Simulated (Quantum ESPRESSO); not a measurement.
Consider Gd (Fm-3m).

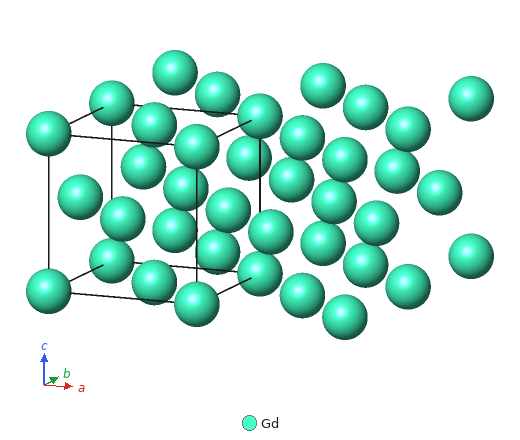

The structure (gadolinium teal). 2×2×1 conventional cells are drawn. Some periodic images of atoms are drawn too.

```cif
data_structure
_symmetry_space_group_name_H-M 'P 1'
_symmetry_Int_Tables_number 1
_cell_length_a 3.6569
_cell_length_b 3.6569
_cell_length_c 3.6569
_cell_angle_alpha 60.000
_cell_angle_beta 60.000
_cell_angle_gamma 60.000
_cell_volume 34.58
loop_
_atom_site_label
_atom_site_type_symbol
_atom_site_fract_x
_atom_site_fract_y
_atom_site_fract_z
_atom_site_occupancy
Gd1 Gd 0.00000 0.00000 0.00000 1
```

Absorber: atom 1, with 12 Gd at 3.66 Å (cuboctahedral, site symmetry m-3m). Method: Quantum ESPRESSO XSpectra, PBEsol, excited-electron core hole (neutral cell), 6-atom cell with 6.3 Å between holes, 4×5×5 k points, dipole transitions, Lorentzian half width 2 eV (not a setting of the program: the run's 0.4 eV curve was folded afterwards with a further Lorentzian), without spin-orbit coupling.

This is not the structure that Gd takes at ambient pressure and room temperature (hexagonal, No. 194); it is a model or a phase of other conditions.

What does the Gd L₃ edge look like?

Main maxima up to 30 eV above the zero (height): 3.1 eV (1.53) and 18.0 eV (0.78). At an L edge the dipole rule selects empty d (and weakly s) states on the absorber, and the strong line at the onset measures the empty part of its d band. 

The Gd L₃ spectrum (energy from the energy zero of the input (xe0, at the border of filled and empty states); intensity scaled to a mean of 1 over the first 20 eV; folded afterwards to Lorentzian half width 2 eV; the points at xe0, where the cut of filled states can leave a spike, are interpolated):

| E (eV) | intensity |
| --- | --- |
| -2.0 | 0.45 |
| -0.5 | 0.83 |
| 1.0 | 1.31 |
| 2.5 | 1.52 |
| 4.0 | 1.52 |
| 5.5 | 1.34 |
| 7.0 | 1.05 |
| 8.5 | 0.90 |
| 10.0 | 0.88 |
| 11.5 | 0.84 |
| 13.0 | 0.74 |
| 14.5 | 0.70 |
| 16.0 | 0.73 |
| 17.5 | 0.78 |
| 19.0 | 0.77 |
| 20.5 | 0.73 |
| 22.0 | 0.71 |
| 23.5 | 0.71 |
| 25.0 | 0.68 |
| 26.5 | 0.67 |
| 28.0 | 0.69 |
| 29.5 | 0.70 |
| 31.0 | 0.71 |

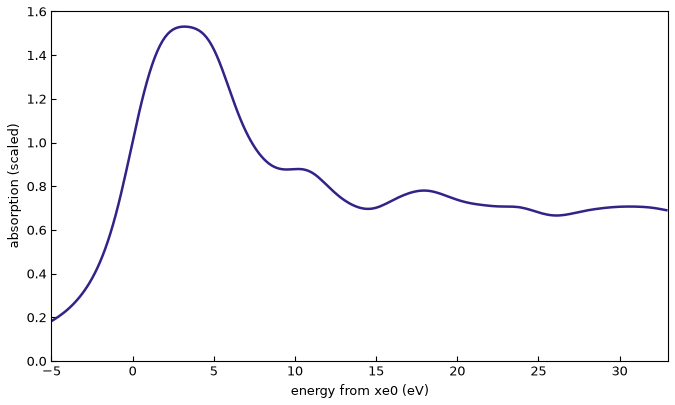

The Gd L₃ edge.

Only the L₃ part is meant: spin–orbit coupling of the core level isn't computed and the L₂ copy isn't added. The run has no spin polarisation, although Gd can carry a moment. Lanthanide 4f electrons are frozen in the core. The holes are only 6.3 Å apart, so the shape is probably not converged with cell size; no larger cell was run here. The structure is a computed Materials Project entry and may be a hypothetical form.

Run times and hardware (PBEsol, Gd, cutoff 40 Ry), all on 4 MPI ranks of Arm Neoverse V1, shared host:

| program | run | atoms | k-mesh | core hole | wall time |
| --- | --- | --- | --- | --- | --- |
| Quantum ESPRESSO's pw.x | SCF | 1 | 9×9×9 | – | 2.8 s |
| Quantum ESPRESSO's pw.x | SCF | 6 | 4×5×5 | XCH | 74 s |
| Quantum ESPRESSO's xspectra.x | absorption spectrum | 6 | 4×5×5 | XCH | 9.1 min |

Each time is that of one step. Some steps read the files of earlier runs, which need not all be listed here.

[Banner, clock and machine lines of the logs are left out without a mark of their own.]

[Logs are printed without paths, hosts, clocks, repeated set-up lines and the standing remarks that a program may print on its own settings, such as how far it seeks lower states.]

[Hosts, paths, dates, database ids (printed as entryN), source tags and the programs' standing remarks are cut or masked in the printed files.]

[Lists of maxima count a maximum above −3 eV only where it reaches 4 % of the highest in the window and stands out from its surroundings by 2 % of it (1.5 % where it reaches 55 %); shoulders and weaker maxima are passed over, and of the rest the first, up to two pre-edge ones and the few strongest are named.]

[This study's Quantum ESPRESSO runs used version 7.5.]
